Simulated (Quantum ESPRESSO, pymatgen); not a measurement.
# Which functional gets the lattice constants of LaSb right?

LaSb (space group Fm3̄m, No. 225), with a = 6.490 Å, as measured (Journal of the Less-Common Metals 166, 221 (1990)). The cell and the atoms were relaxed at zero pressure with six functionals in Quantum ESPRESSO.

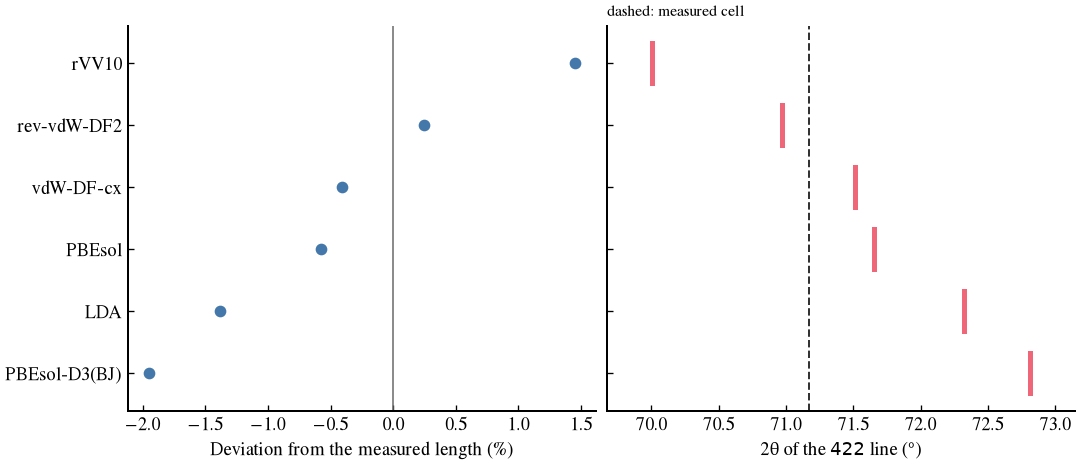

rev-vdW-DF2 comes closest to the measured volume (+0.7 %); PBEsol-D3(BJ) gives the smallest cell (−5.7 %) and rVV10 the largest (+4.4 %). The dispersion correction in PBEsol-D3(BJ) makes the cell's volume 4.1 % smaller than with PBEsol alone. In a powder pattern that matters: with Cu Kα radiation (1.5418 Å) the (422) line stands at 71.17° for the measured cell and between 70.01° and 72.81° for the computed ones, a smaller cell giving the larger angle. The computed cells leave out thermal expansion and zero-point motion, which usually make a real cell slightly larger; the temperature of the measurement isn't recorded.

| functional | a (Å) | volume (%) |
| --- | --- | --- |
| measured | 6.490 |  |
| PBEsol-D3(BJ) | 6.364 | −5.7 |
| LDA | 6.400 | −4.1 |
| PBEsol | 6.453 | −1.7 |
| vdW-DF-cx | 6.463 | −1.2 |
| rev-vdW-DF2 | 6.506 | +0.7 |
| rVV10 | 6.584 | +4.4 |

Wall times of the underlying runs (LaSb), on shared hosts:

| program | run | level | atoms | k-mesh | cutoff | hardware | wall time |
| --- | --- | --- | --- | --- | --- | --- | --- |
| pymatgen | X-ray powder pattern | – | – | – | – | 4 threads of Arm Neoverse V2 | 1.7 s |
| Quantum ESPRESSO's pw.x | cell relaxation | PBEsol | 2 | 9×9×9 | 544.2 eV | 4 MPI ranks of Arm Neoverse V2 | 42 s |
| Quantum ESPRESSO's pw.x | cell relaxation | LDA | 2 | 9×9×9 | 544.2 eV | 4 MPI ranks of Arm Neoverse V2 | 45 s |
| Quantum ESPRESSO's pw.x | cell relaxation | PBEsol-D3(BJ) | 2 | 9×9×9 | 544.2 eV | 4 MPI ranks of Arm Neoverse V2 | 49 s |
| Quantum ESPRESSO's pw.x | cell relaxation | vdW-DF-cx | 2 | 9×9×9 | 544.2 eV | 4 MPI ranks of Arm Neoverse V2 | 63 s |
| Quantum ESPRESSO's pw.x | cell relaxation | rVV10 | 2 | 9×9×9 | 544.2 eV | 4 MPI ranks of Arm Neoverse V2 | 61 s |
| Quantum ESPRESSO's pw.x | cell relaxation | rev-vdW-DF2 | 2 | 9×9×9 | 544.2 eV | 4 MPI ranks of Arm Neoverse V2 | 67 s |

[This study's Quantum ESPRESSO runs used version 7.5.]
